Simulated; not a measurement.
# Neighbours in SnBr₂, shell by shell

SnBr₂, trigonal, space group P3̄m1 (No. 164); a = 4.285 Å and c = 6.534 Å. This is the relaxed structure, by PBEsol.

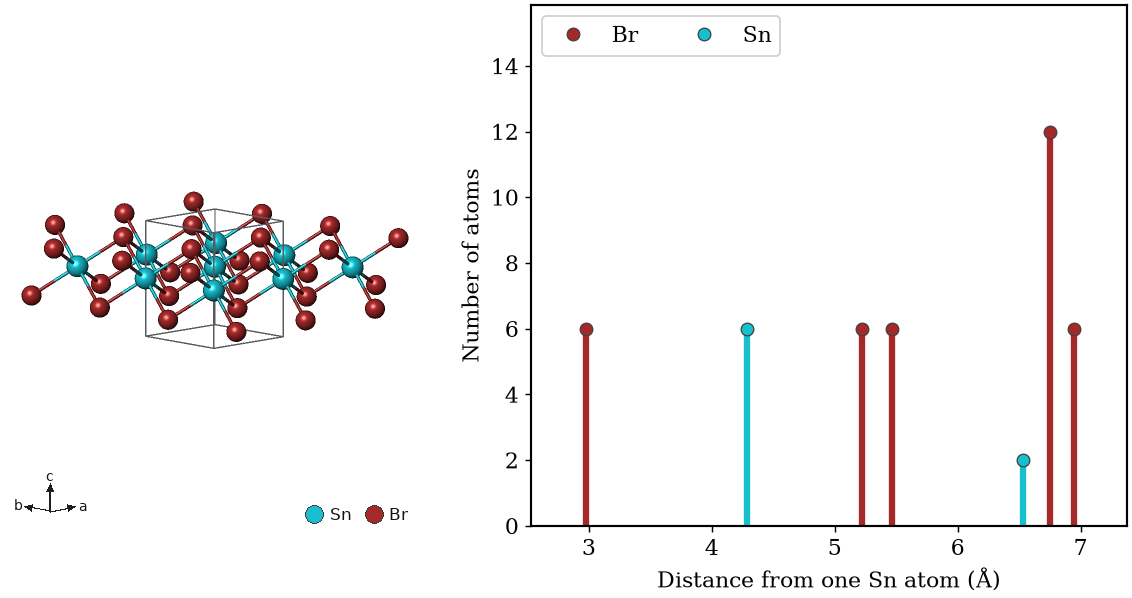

Counting outward from one Sn, the atoms come in shells: 6 Br at 2.98 Å, 6 Sn at 4.28 Å, 6 Br at 5.22 Å and 6 Br at 5.46 Å. These are the distances at which a pair distribution function of the crystal peaks. The nearest other Sn atoms lie 4.28 Å away, 1.44 times as far as the first shell.

| distance (Å) | element | atoms |
| --- | --- | --- |
| 2.980 | Br | 6 |
| 4.285 | Sn | 6 |
| 5.219 | Br | 6 |
| 5.464 | Br | 6 |
| 6.534 | Sn | 2 |
| 6.753 | Br | 12 |
| 6.944 | Br | 6 |

The structure is taken as given: this run doesn't tell whether it is the form that the compound takes at room conditions.

The run (cell relaxation, PBEsol, SnBr2, 3 atoms, k-mesh 9×9×4, cutoff 420 eV) took 4.3 s on 4 threads of Arm Neoverse V1, shared host.
